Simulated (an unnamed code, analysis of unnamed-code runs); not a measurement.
# V_O (site 2) in Li2Si2O5 (Ccc2), charge +1, part 2 of 2

How does the lattice of Li2Si2O5 (Ccc2) respond to V_O (site 2) at charge +1, and which states lie at the filling edge? The model is a cell of 144 host atoms with 1 O taken out.

unnamed code; plane-wave PAW DFT, PBEsol; relaxation and single points of a defect supercell at fixed charge in a uniform background.

So far: Starting point; Geometry, PBEsol.

### Step 2. Geometry, PBEsol (continued)

Level of this step: plane-wave PAW DFT, PBEsol; relaxation of all atoms of a defect supercell at fixed charge in a uniform background (unnamed code).

The steps of the relaxation:

```
step  energy less that of the first step (eV)  largest force component (eV/Å)
   1                                   0.0000                          7.6364
   2                                  -7.2687                          4.4510
   3                                 -11.7972                          0.6279
   4                                 -11.9691                          0.4360
   5                                 -11.8587                          0.5039
   6                                 -12.0546                          0.1550
   7                                 -12.0677                          0.1068
   8                                 -12.0705                          0.0632
   9                                 -12.0723                          0.0083
  10                                 -12.0723                          0.0083
```

Relaxation step 5 was tried and not accepted.

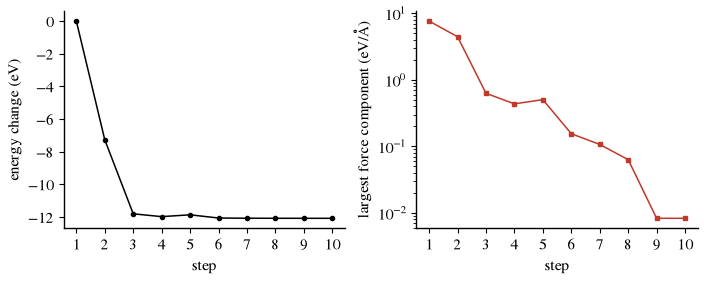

Energy and largest force along the relaxation.

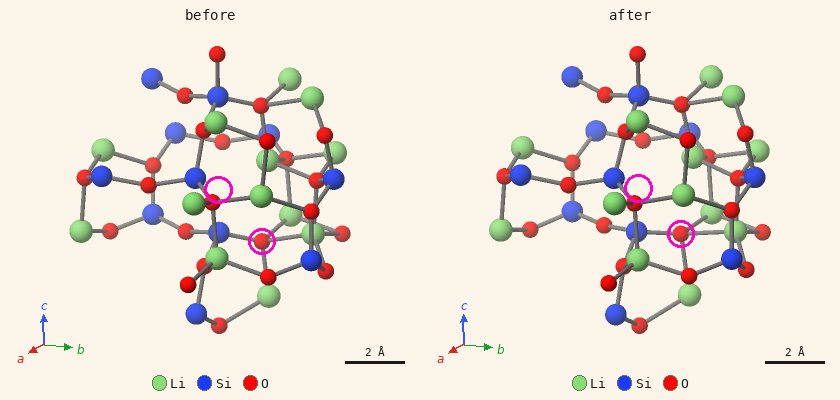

Before and after: the atoms that start within 5 Å of the centre. O24, which moves most, is ringed if it is among them. A ring with no atom in it marks the empty centre.

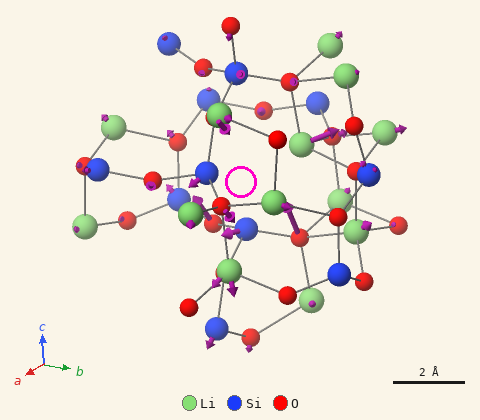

Displacements in the relaxation from the typed sites near the centre, exaggerated, the mean shift taken out; the longest in the cell stands for 0.28 Å. A ring marks the centre wherever it is empty.

The atoms that moved most (Å, from the sites as typed, ahead of the random displacement, the mean shift of all atoms taken out):

```
atom      dx      dy      dz  length
 O24  -0.118   0.000  -0.250   0.277
 O22  -0.118  -0.033  -0.192   0.228
Li39   0.149   0.113  -0.040   0.191
O138   0.091   0.017   0.119   0.150
Si16  -0.131  -0.044  -0.011   0.139
 O90   0.064   0.023   0.099   0.120
Li78  -0.030   0.034   0.088   0.099
 O28  -0.029   0.085  -0.018   0.092
```

The largest force component ends at 0.0083 eV/Å, within the tolerance of 0.01 eV/Å. The energy fell by 12.07 eV, counted from the randomly displaced start.

The atoms nearest to the centre after the run:

```
 atom  distance (Å)
 Si16         1.632
Si118         1.706
 Li39         2.231
  O24         2.418
 O138         2.490
  O22         2.525
  O90         2.626
 O132         2.638
```

### Step 3. Levels and charges at this geometry

This run also reports how far each state near the gap is spread, and the spin density at the nuclei.

The input, qp1_M1.point/input.yaml:

```yaml
crystal:
  checkpoint: "../qp1_M1.relax_smeared.run"
  host: checkpoint
total_charge: 1
basis:
  ecutwfc: 420
  xc_grid: 2
hamiltonian:
  xc: pbesol
kpoints:
  mp_grid: { grid: [1, 1, 1] }
magnetization:
  spin_polarized: true
  initial_magnetization: 1
  spin_locking: { lock_magnetization: hard }
scf:
  occupations: { method: fermi_dirac, width: 0.01 }
  max_iter: 60
output:
  forces: true
  eigenvalues: true
  charged_corrections:
    epsilon: [2.52, 2.54, 2.57]
    static_epsilon: [5.05, 4.97, 5.61]
    defect_position: [0.452565, 0.362839, 0.465158]
  eigenstates: { localisation: true }
  populations: true
  efg: {}
  band_densities: [{ bands: [v1, v1] }, { bands: [c1, c1] }]
  write_density: true
  write_potential: true
  volumetric_format: npy
checkpoint:
  read: "../qp1_M1.relax_smeared.run"
  write: "../qp1_M1.point.run"
  compress: false
  write_wavefunctions: false
  write_every: 100000
```

Run with:

```sh
$ dft run input.yaml --threads 4 --pin off --max-ram 15073MiB --backend cpu --events-out ev --progress --plain --runs-dir out
```

Numbers of over 12 decimals in the logs are rounded to 6 here.

The program printed:

```text
[...]
crystal.checkpoint: the structure is that of <dir>, a `relax` run, at its step 10: its result, under pbesol at a charge of 1 e; 143 atoms read, 0 with a starting moment; crystal.structure_sha256 for this input is
[...]
Crystal: 143 atoms, lattice volume = 1637.581 Å³
Basis set: ecut = 420 eV, 31987 PW (Γ), exchange–correlation on 160×200×144 points (8 copies of the dense FFT grid, shifted against one another)
Bands: 492, of which v1, the nominal top of the filled ones, is band 349 counted from 1 (348 counted from 0)
Symmetry: 1 space group operations
[...]
k-points: 1
[...]
Starting moments: Σ|m| = 1 μB on 143 of 143 sites; this step starts from the density that it was given
[...]
SCF iter   1: F=—  HF=-70871.655781 eV  |F-HF|=—  |Δ(HF+E_count)|=         —  Δρ=9.00e-7 (↑8.96e-7 ↓9.00e-7)  dr2=5.88e-8  dr2_m=4.03e-10  M=1.000 μB ∫|m|=1.045 μB  β_m=0.30  ethr=2.67e-11  ⟨swp⟩=4.0  Hψ=2314  notcnv=0
[...]
SCF iter   2: F=-70871.655781 eV  HF=-70871.655781 eV  |F-HF|=3.54e-8  |Δ(HF+E_count)|=   2.04e-8  Δρ=6.81e-7 (↑6.78e-7 ↓6.81e-7)  dr2=3.73e-8  dr2_m=2.49e-10  M=1.000 μB ∫|m|=1.045 μB  ethr=8.44e-12  ⟨swp⟩=6.5  Hψ=4292  notcnv=0
SCF 1 converged in 2 iterations: F = -70871.655781 eV  dr2 = 3.73e-8
[...]
SCF converged after 2 iterations
Magnetization: 1.0000 μB (349.0000 up, 348.0000 down)
Absolute magnetization: 1.0487 μB (∫|ρ↑−ρ↓|, with the PAW one-centre terms)
[...]
Per-site moments (μB) at R_I (Å): [(3.702846270843831e-5, 0.797084), (-8.514499670004109e-5, 0.790737), (-9.003227579096088e-7, 0.797842), [... 140 left out ...]
Free energy (F): -70871.655781 eV
[...]
Internal energy: -70871.655781 eV  (E = F + TS)
E sigma→0 (E₀):  -70871.655781 eV
Fermi energy:    3.428123 (↑ 5.277934, ↓ 3.304881) eV
[...]
--- Forces (eV/Å), atoms counted from 1 ---
  atom   1  Li     0.00059072    -0.00119293    -0.00000380
  atom   2  Li    -0.00054700     0.00132246     0.00120421
  [... 13 atoms left out ...]
  atom  16  Si    -0.00554062     0.00095169    -0.00488275
  [... 5 atoms left out ...]
  atom  22  O      0.00616098    -0.00438585     0.00587566
  [... 1 atom left out ...]
  atom  24  O      0.00428165    -0.00033641    -0.00336235
  [... 14 atoms left out ...]
  atom  39  Li     0.00053377     0.00463654     0.00414945
  [... 11 atoms left out ...]
  atom  51  Si    -0.00156899     0.00324802    -0.00204502
  [... 38 atoms left out ...]
  atom  90  O      0.00129473    -0.00215896    -0.00292356
  [... 11 atoms left out ...]
  atom 102  O     -0.00291969    -0.00033035    -0.00052800
  [... 15 atoms left out ...]
  atom 118  Si     0.00347042    -0.00068687     0.00751536
  [... 13 atoms left out ...]
  atom 132  O     -0.00828996    -0.00145972     0.00052437
  [... 5 atoms left out ...]
  atom 138  O     -0.00321791    -0.00333849    -0.00490048
  [... 5 atoms left out ...]
  max |Σ_I F_I| component: 3.57e-5 eV/Å
--- PAW observables at the nuclei: V_zz in 10²¹ V/m², potentials from the cell's mean, atoms counted from 1 ---
  [... 30 lines on atoms farther from the defect left out ...]
  atom  16  Si V_zz =    +6.256898   η = 0.6463   by run symmetry: allowed
            electrostatic potential = -1354.074302 V   contact ρ = 12755.274275 e/Å³   contact ρ_s (e/Å³): all electrons +1.660844, valence +1.672871
  [... 10 lines on atoms farther from the defect left out ...]
  atom  22  O  V_zz =    +9.772692   η = 0.3455   by run symmetry: allowed
[...]
atom  24  O  V_zz =    +5.831813   η = 0.7879   by run symmetry: allowed
[...]
atom  39  Li V_zz =    +0.340492   η = 0.1064   by run symmetry: allowed
[...]
atom  51  Si V_zz =    -4.145116   η = 0.5550   by run symmetry: allowed
[...]
atom  90  O  V_zz =    +5.401884   η = 0.6935   by run symmetry: allowed
[...]
atom 102  O  V_zz =    +8.622383   η = 0.6399   by run symmetry: allowed
[...]
atom 118  Si V_zz =    +6.904059   η = 0.6879   by run symmetry: allowed
[...]
atom 132  O  V_zz =    +9.589542   η = 0.2136   by run symmetry: allowed
[...]
atom 138  O  V_zz =    +8.241625   η = 0.8529   by run symmetry: allowed
[...]
F Makov-Payne    = n/a  (the rows are of the electrons' constant alone; dft place-levels tells what screens the charge)
[...]
--- Band table (eV) ---
[...]
--- Löwdin populations: 143 sites ---
  site symbol       q [e]    m [muB]
     0     Li      2.2168     0.0001
     1     Li      2.2193     0.0003
  [... 13 atoms left out ...]
    15     Si      2.5597     0.2604
  [... 5 atoms left out ...]
    21      O      6.7524     0.0486
  [... 1 atom left out ...]
    23      O      6.8827     0.0866
  [... 14 atoms left out ...]
    38     Li      2.2179     0.0113
  [... 11 atoms left out ...]
    50     Si      2.3260     0.0008
  [... 38 atoms left out ...]
    89      O      6.8866     0.1080
  [... 11 atoms left out ...]
   101      O      6.7848     0.0287
  [... 15 atoms left out ...]
   117     Si      2.5410     0.2385
  [... 13 atoms left out ...]
   131      O      6.7511     0.0477
  [... 5 atoms left out ...]
   137      O      6.7720     0.0328
  [... 5 atoms left out ...]
  spilling = 0.012502 (of n_electrons = 697.000000)
--- Band densities, each state counted as filled ---
  window                                       electrons  max residual (eV)  cut levels
  bands: [v1, v1]                    1.000000 + 1.000000             3.1e-5           0
  bands: [c1, c1]                    1.000000 + 1.000000             2.3e-5           0
```

Elapsed: 95 s, on 4 threads of Arm Neoverse N1, shared host; peak memory 3.9 GiB; 6.2 min of CPU time.

States next to the filling edge at the first k-point, on the run's own zero (eigenstates.tsv). The participation number counts the atoms that a state is spread over, of 143; bands count from 0.

```
spin  band  energy (eV)  occupation  participation  largest share on  share
down   342        2.497        1.00           29.4               O55   0.08
down   343        2.542        1.00           29.9               O52   0.08
down   344        2.550        1.00           29.9              O143   0.10
down   345        2.595        1.00           25.0              O127   0.10
down   346        2.597        1.00           24.5               O23   0.12
down   347        2.642        1.00           24.5              O127   0.10
down   348        3.968        0.00            6.5              Si16   0.26
down   349        7.842        0.00          125.3              O129   0.01
down   350        8.313        0.00            7.8             Si118   0.24
down   351        8.571        0.00          109.5               O22   0.02
down   352        8.942        0.00           27.3              Li39   0.12
  up   343        2.541        1.00           29.8               O52   0.07
  up   344        2.548        1.00           29.4              O143   0.10
  up   345        2.594        1.00           26.1              O127   0.09
  up   346        2.596        1.00           24.8               O23   0.11
  up   347        2.641        1.00           24.4              O127   0.10
  up   348        2.889        1.00            8.3              Si16   0.21
  up   349        7.667        0.00            6.2             Si118   0.27
  up   350        7.820        0.00          117.1             Si118   0.03
  up   351        8.542        0.00           98.5               O22   0.03
  up   352        8.643        0.00           14.8              Li39   0.17
  up   353        8.973        0.00           45.7             Si118   0.07
```

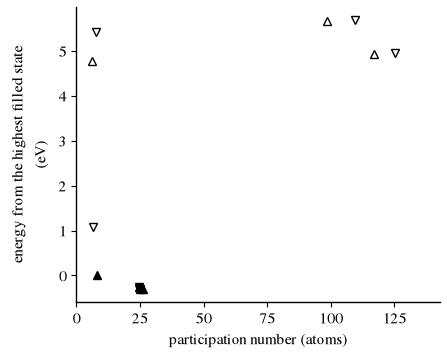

States next to the filling edge at the first k-point: energy against spread. Filled marks are occupied, open marks empty; triangles up and down are the spins.

Under PBEsol at the zone centre alone, the highest filled state is spin up, spread over 8 of 143 atoms, and the lowest empty one, 1.08 eV above it, is spin down, spread over 7 of 143 atoms.

Löwdin populations of the atoms near the centre, and their excess over far atoms of the same element, which can also hold differences between inequivalent host sites (the log counts sites from 0):

```
 atom  distance from the centre (Å)  electrons  excess
 Si16                          1.63      2.560   0.232
Si118                          1.71      2.541   0.213
 Li39                          2.23      2.218  -0.001
  O24                          2.42      6.883   0.023
 O138                          2.49      6.772  -0.088
  O22                          2.53      6.752  -0.108
  O90                          2.63      6.887   0.027
 O132                          2.64      6.751  -0.109
```

The largest moments in the atoms' spheres: O90 0.08, O24 0.06, O132 0.04, O22 0.04, Si16 0.03, O138 0.03 μB.

Contact couplings A = (2/3) μ0 ge μB gN μN ρs / (2S h), for each element's most abundant magnetic isotope:

```
 atom  isotope  distance from the centre (Å)  contact spin density (e/Å³)  A (MHz)
 Si16     29Si                          1.63                         1.66   -218.7
Si118     29Si                          1.71                         1.41   -185.5
 O132      17O                          2.64                        0.526    -47.2
 O102      17O                          2.71                        0.512    -46.0
  O22      17O                          2.53                        0.311    -27.9
 O138      17O                          2.49                        0.202    -18.1
  O90      17O                          2.63                        0.198    -17.7
  O24      17O                          2.42                        0.181    -16.3
 Si82     29Si                          4.35                       0.0791    -10.4
Si116     29Si                          4.17                       0.0702     -9.2
```

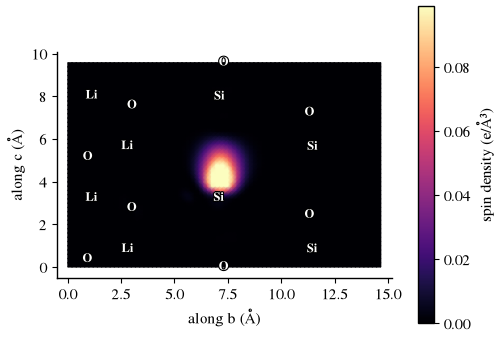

Spin density in the bc plane at fractional x = 0.453, through the centre, with atoms of Li and Si and O within 0.45 Å of it.

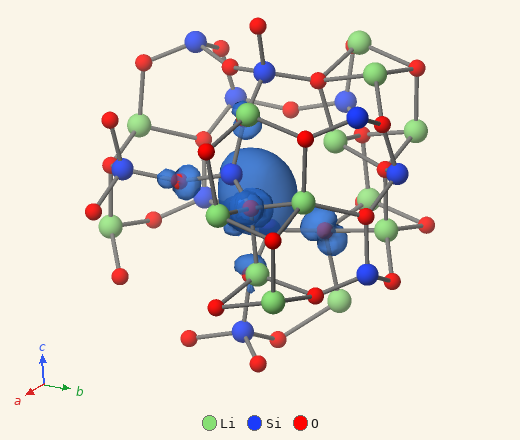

Surface of spin density = 0.023 e/Å³, which holds about 70 % of the integral of its size. Atoms within 5.5 Å of the centre are drawn.

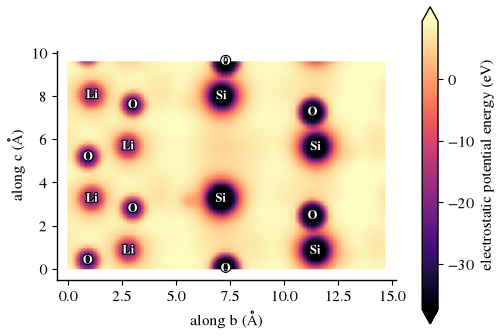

Electrostatic potential energy in the bc plane at fractional x = 0.453, through the centre, with atoms of Li and Si and O within 0.45 Å of it. With pseudopotentials it is smooth inside the atoms' cores, unlike the true potential.

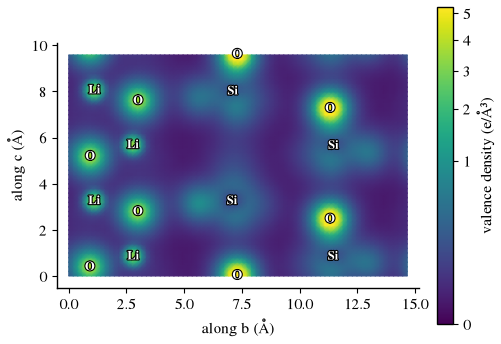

Valence density in the bc plane at fractional x = 0.453, through the centre, with atoms of Li and Si and O within 0.45 Å of it. It is the smooth field of the valence electrons, not physical close to the nuclei. The colour scale is stretched toward low values.

From the caveats of place-levels on the PBEsol run of this state at the zone centre alone, each cut to its opening words:

- charge +1 (1 μB): its only k-point is the zone centre, where a defect's energies can be off by tenths of an eV or more
- charge +1 (1 μB): flagged: stability check not made

### Step 4. Results

```
charge                                                                 : +1
total moment                                                           : 1.00 μB, locked in the input
energy gained in the first finished relaxation of this state as set up : 12.07 eV, from the randomly displaced start
largest displacement from the ideal sites                              : 0.28 Å
atoms nearest to the centre                                            : Si 1.63, Si 1.71, Li 2.23, O 2.42, O 2.49, O 2.53 Å
highest filled state at the first k-point                              : spin up, spread over 8 of 143 atoms
lowest empty state at the first k-point                                : 1.08 eV above it, spin down, spread over 7 of 143 atoms
largest contact hyperfine coupling                                     : -219 MHz (29Si, Si16)
```

At charge +1 the cell relaxes by 12.07 eV from its start (a figure that depends in part on that start) in its first finished relaxation; after the last one (PBEsol) atoms stand up to 0.28 Å from the ideal sites; at the first k-point the highest filled state is spread over 8 of 143 atoms and the lowest empty one lies 1.08 eV above it. place-levels (PBEsol) holds charge +1 at 1 μB. The energy fell by 12.072 eV from the randomly displaced start; against the sites as typed, O24 ends farthest off, by 0.28 Å, once the mean shift is taken out. Against a neutral run at the same places, place-levels reads the difference in charge as narrow (1.21 Å where it is widest against the cell, wide from 1.66 Å); the carrier so read can be that of either run. Keep in mind: sampling at the zone centre alone can move energies of charged and open-shell states by tenths of an eV or more in cells of this size; PBEsol makes the gap too small and tends to spread out bound carriers.

[Logs are printed without paths, hosts, clocks, repeated set-up lines and the standing remarks that a program may print on its own settings, such as how far it seeks lower states.]

[Hosts, paths, dates, database ids (printed as entryN), source tags and the programs' standing remarks are cut or masked in the printed files.]

[A defect's name tells the site on which it was built; relaxed atoms can leave that site.]

[For some hosts the program warned that the k-mesh of the response run may be too coarse for force constants and the static dielectric constant; such warnings are not shown here.]
